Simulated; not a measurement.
## Single-point calculation, with input and output: Ta$_{3}$N

Ta$_{3}$N (P1, 4 atoms in the cell), computed with DFT PBEsol, scalar-relativistic, plane waves, PAW, no spin polarisation.

The structure derives from a Materials Project entry. It belongs to a series of runs on one base structure; here: atom 4 (N) moved by (-0.300, -0.300) A along x and y. Figures and captions count atoms from 1; the log counts them from 0 in places.

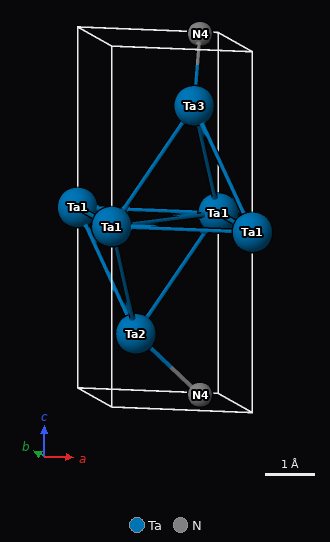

**Figure 1.** The structure as given in the input (ball-and-stick view of the cell of the calculation, seen slightly off an axis; atoms are numbered from 1 in the order of the input). An atom can appear more than once, as a periodic image.

### The input
```yaml
crystal:
  lattice:
    - [3.0005045844, 0.0, 0.0]
    - [-1.5002522922, 2.5985131942, 0.0]
    - [0.0, 0.0, 7.4499251172]
  atoms:
    - { symbol: Ta, position: [0.0, 0.0, 0.5] }
    - { symbol: Ta, position: [0.3333333333, 0.6666666667, 0.1725859884] }
    - { symbol: Ta, position: [0.6666666667, 0.3333333333, 0.8274140116] }
    - { symbol: "N", position: [-0.1577085012, -0.1154506356, 0.0] }
basis:
  ecutwfc: 420
kpoints:
  mp_grid: { grid: [18, 18, 8] }
hamiltonian:
  xc: pbesol
scf:
  occupations: { method: gaussian, width: 0.15 }
output:
  forces: true
  stress: true
  eigenvalues: true
  write_density: true
  write_potential: true
  elf: true
  volumetric_format: npy
```

Machine: 2 threads of Intel Xeon @ 2.70GHz, 189 GiB of memory available, shared host.

Launched with:
```bash
dft run input.yaml --threads 2 --pin off --max-ram 5120MiB --backend cpu --events-out ev --progress --plain --runs-dir out
```

### What the program printed
```
Engine: dft, x86_64-unknown-linux-gnu
Pseudopotentials: kind: paw
Pseudopotential: Ta, paw, valence charge 13, recommended cutoff 420 eV (normal), Ta.paw
Pseudopotential: N, paw, valence charge 5, recommended cutoff 420 eV (normal), N.paw
Functional definition: PBEsol
  exchange = pbesol_x
  correlation = pbesol_c
Crystal: 4 atoms, lattice volume = 58.086 Å³
Basis set: ecut = 420 eV, 1093 PW (Γ), exchange–correlation on 48×48×100 points (8 copies of the dense FFT grid, shifted against one another)
Bands: 27, of which v1, the nominal top of the filled ones, is band 22 counted from 1 (21 counted from 0)
Symmetry: 1 space group operations
Space group: P1 (ITA 1), of the structure as read, at distance tolerance 3.9e-5 Å
k-points: 1300 of 2592 (time reversal used)
Non-local potential: Ta, projectors of the file, l = 0: 3, l = 1: 2, l = 2: 2, l = 3: 1
Non-local potential: N, projectors of the file, l = 0: 2, l = 1: 2, l = 2: 1
PAW form: soft (Blöchl's): semilocal exchange-correlation on the pseudo side does not see the compensation charge
PAW frozen core: Ta, regenerated for the run's functional, and the local potential with it (the file was generated under x = pbe(κ = 0.804, μ = 0.2195149727645171), c = pbe(β = 0.06672455060314922))
PAW frozen core: N, regenerated for the run's functional, and the local potential with it (the file was generated under x = pbe(κ = 0.804, μ = 0.2195149727645171), c = pbe(β = 0.06672455060314922))
PAW one-centre angular grid: Ta, 590 points (default); XC on 64 Gauss nodes
PAW one-centre angular grid: N, 110 points (default); XC on 64 Gauss nodes
Initial density: superposition of atomic densities (neutral atoms: chi_scale 0, normalization atom), corrected by the library's trained network
Initial wavefunctions: pseudopotential atomic-orbital guess
Functional: x = pbesol(κ = 0.804, μ = 0.12345679012345678), c = pbesol(β = 0.046)
SCF iter   1: F=—  HF=-29798.986367 eV  |F-HF|=—  |Δ(HF+E_count)|=         —  Δρ=1.27e-2  dr2=3.43e-1  ethr=1.77e-3  ⟨swp⟩=4.9  Hψ=147766  notcnv=0
preconditioner: auto → Kerker (q_TF=auto, 2.605 Å⁻¹)  [metal: Δε(μ)=0.001 eV  Ē_g=6.980 eV  σ=0.150 eV  W_gap=0.00  n_scr=24 (ndim 8)  ℏωp=21.8 eV  f_vac=0.000  D(μ)=3.27/eV (n_scr^D=36)]
SCF iter   2: F=—  HF=-29798.957858 eV  |F-HF|=—  |Δ(HF+E_count)|=   2.85e-2  Δρ=5.10e-3  dr2=2.54e-2  ethr=7.78e-4  ⟨swp⟩=1.0  Hψ=45501  notcnv=0
SCF iter   3: F=—  HF=-29798.954041 eV  |F-HF|=—  |Δ(HF+E_count)|=   3.82e-3  Δρ=2.59e-3  dr2=6.38e-3  ethr=5.77e-5  ⟨swp⟩=1.0  Hψ=35021  notcnv=0
SCF iter   4: F=—  HF=-29798.952479 eV  |F-HF|=—  |Δ(HF+E_count)|=   1.56e-3  Δρ=6.54e-4  dr2=3.80e-4  ethr=1.45e-5  ⟨swp⟩=2.0  Hψ=46309  notcnv=0
SCF iter   5: F=—  HF=-29798.952401 eV  |F-HF|=—  |Δ(HF+E_count)|=   7.86e-5  Δρ=2.28e-4  dr2=2.53e-5  ethr=8.64e-7  ⟨swp⟩=2.0  Hψ=47491  notcnv=0
SCF iter   6: F=—  HF=-29798.952392 eV  |F-HF|=—  |Δ(HF+E_count)|=   9.20e-6  Δρ=5.10e-5  dr2=5.35e-6  ethr=5.75e-8  ⟨swp⟩=2.0  Hψ=48228  notcnv=0
SCF iter   7: F=—  HF=-29798.952391 eV  |F-HF|=—  |Δ(HF+E_count)|=   4.13e-7  Δρ=1.29e-5  dr2=1.83e-7  ethr=1.21e-8  ⟨swp⟩=1.4  Hψ=35770  notcnv=0
SCF iter   8: F=-29798.952391 eV  HF=-29798.952391 eV  |F-HF|=1.53e-8  |Δ(HF+E_count)|=   2.63e-8  Δρ=3.84e-6  dr2=1.80e-8  ethr=2.27e-10  ⟨swp⟩=9.5  Hψ=223820  notcnv=0
SCF 1 converged in 8 iterations: F = -29798.952391 eV  dr2 = 1.80e-8
  greatest PAW one-centre occupation: 1.000 electrons in one spin orbital (limit 2), on the Ta atom at site 2 (counted from 0), in its partial waves of l = 0
```

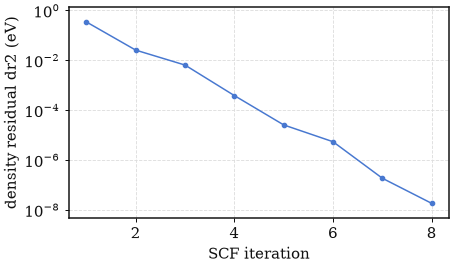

**Figure 2.** Convergence of the self-consistent field: density residual dr2 against the SCF iteration. The residual falls at every step.

```
SCF converged after 8 iterations
Free energy (F): -29798.952391 eV
Harris-Foulkes:  -29798.952391 eV  (|F-HF|=1.53e-8)
Internal energy: -29798.914779 eV  (E = F + TS)
E sigma→0 (E₀):  -29798.933585 eV
Entropy (-TS):   -0.037612 eV (-9.403 meV/atom)
Fermi energy:    19.277504 eV
--- Per-component energies (eV) ---
  E_band       = -278.137415
  E_kinetic    = 1237.195799
  E_local      = -1894.588873  (includes V_loc(G=0)·N_el)
  E_nonlocal   = 99.096214
  E_hartree    = 668.502154
  E_xc         = -712.751803
  E_vxc        = -690.364055  (∫ρ·V_xc dr)
  E_paw        = -24941.521430  (= ΣΔE_a)
  E_vpaw       = -366.481496  (= ΣTr[D̂ρ^β])
  E_aug_tail   = 0.000533  (compensation charges beyond the density's cutoff)
  E_ewald      = -4255.516411
  E_core_change = 0.669038  (= ΣΔE_core)
  E_smearing   = -0.037612  (= −TS)
  E_closure    = 0.000000  (closes the sum)
  Σ components = -29798.952391   (vs F -29798.952391, Δ=0.00e0)
--- Forces (eV/Å), atoms counted from 1 ---
  atom   1  Ta     0.00784654    -0.01238230     0.10366091
  atom   2  Ta    -3.45706134    -1.97689593     2.95600961
  atom   3  Ta    -0.74311200    -1.92246662    -1.80671877
  atom   4  N      4.19234781     3.91176939    -1.25304951
  max |Σ_I F_I| component: 9.78e-5 eV/Å
--- Stress (GPa, compression-positive) ---
       10.327156       3.846733     -10.406939
        3.846733       8.031890      -0.198799
      -10.406939      -0.198799      16.112562
  P = ⅓ Tr σ = 11.4905 GPa (114.905 kbar)
--- Band table (eV; the first three rows and the last of 1300) ---
  k-point 0: bands = ["-48.6765", "-48.6389", "-48.3225", "-15.7498", "-15.3814", "-14.9926", "-14.9704", "-14.8420", "-14.8352", "-14.6208", "-14.4546", "-14.4423", "2.2876", "10.6200", "12.4767", "13.5114", "13.6086", "16.0384", "17.3650", "18.5323", "18.6504", "18.9295", "19.3315", "19.5362", "20.1194", "20.5720", "21.5020"]
  k-point 1: bands = ["-48.6762", "-48.6393", "-48.3225", "-15.7695", "-15.3485", "-14.9924", "-14.9704", "-14.8417", "-14.8350", "-14.6346", "-14.4547", "-14.4424", "2.2911", "10.5715", "12.5460", "13.5123", "13.6119", "16.0254", "17.3446", "18.3880", "18.7489", "18.9462", "19.3540", "19.5712", "20.0963", "20.5230", "21.5019"]
  k-point 2: bands = ["-48.6754", "-48.6402", "-48.3224", "-15.8085", "-15.2745", "-14.9914", "-14.9703", "-14.8411", "-14.8349", "-14.6718", "-14.4550", "-14.4427", "2.2996", "10.4649", "12.7040", "13.5156", "13.6207", "15.9839", "17.3106", "18.1957", "18.8329", "18.9878", "19.4143", "19.6650", "20.0213", "20.3752", "21.5093"]
  k-point 1299: bands = ["-48.6037", "-48.5912", "-48.2702", "-15.9422", "-15.7194", "-15.3603", "-15.3285", "-15.1543", "-15.0369", "-15.0060", "-14.6736", "-14.6180", "3.1275", "10.8448", "12.6542", "12.8331", "15.5290", "16.3510", "16.6734", "17.6357", "17.9426", "19.4593", "19.7202", "20.7016", "22.4363", "22.9066", "23.9378"]
```

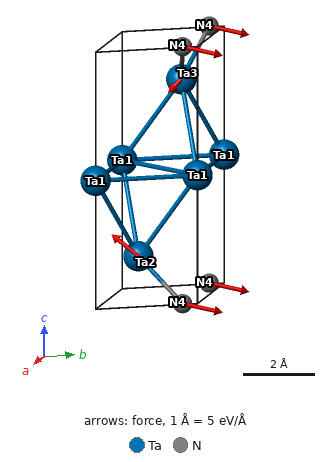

**Figure 3.** Forces on the atoms as red arrows (ball-and-stick view of the cell of the calculation, set on other vectors, seen slightly off an axis; atoms are numbered from 1 in the order of the input); the smallest are left out. The largest act on N4 (5.87 eV/Å); Ta2 (4.96 eV/Å); Ta3 (2.74 eV/Å). The geometry is not a stationary point of this energy.

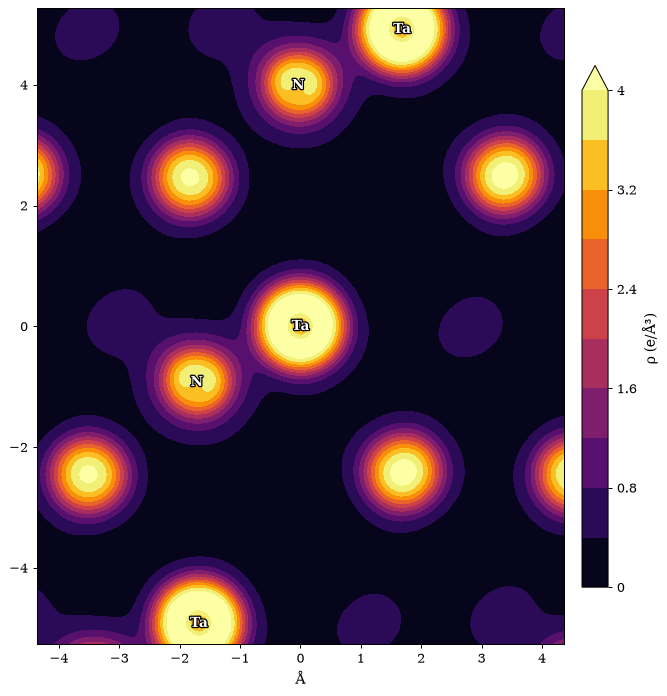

**Figure 4.** Valence electron density on the (111) plane of the conventional cell. Atoms in the plane: Ta and N. Ta–N (1.95 Å): ρ is about 1.1 e/Å³ halfway. Away from the nuclei the density in this plane falls to 0.17 e/Å³ at its lowest. In a PAW calculation such maps are meaningful between the atoms, not at the nuclei.

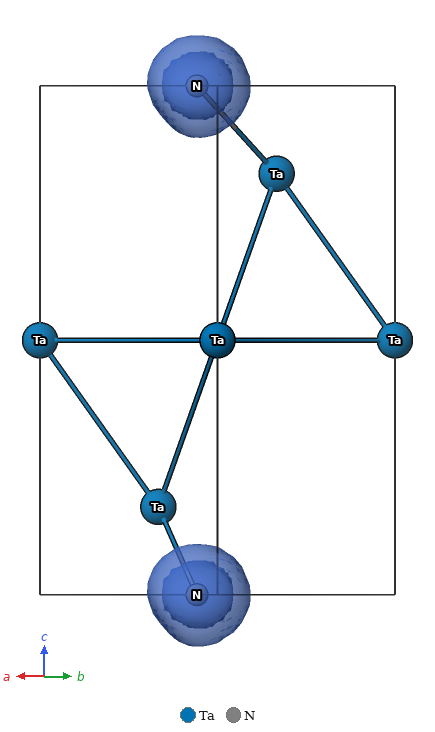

**Figure 5.** Isosurface of the electron localisation function at 0.75 (blue), seen along [110]. Core shells and regions of very low density are left out. Sticks mark near contacts. The outline is the cell set on symmetry axes. Profiles from the grid: Ta–N (1.85 Å): the ELF peaks at about 0.80 in the valence shell of N, 0.6 Å from its nucleus, and drops to about 0.35 between the two atoms. Ta–Ta (2.99 Å): the ELF is about 0.35 at the midpoint (no shared electron pair).

### Results in brief

- outcome: converged
- space group (tolerance 0.01 Å): P1 (1)
- electrons treated: 44
- free energy: −29798.9524 eV
- Fermi energy: 19.278 eV
- gap on the k-point mesh: none (metallic)
- pressure: 11.49 GPa
- largest force (length of the vector): 5.869 eV/Å
- wall time: 92 s (CPU time 3 min)
- peak memory: 1.7 GiB

### Remarks

Spin–orbit coupling is left out, which matters for Ta.
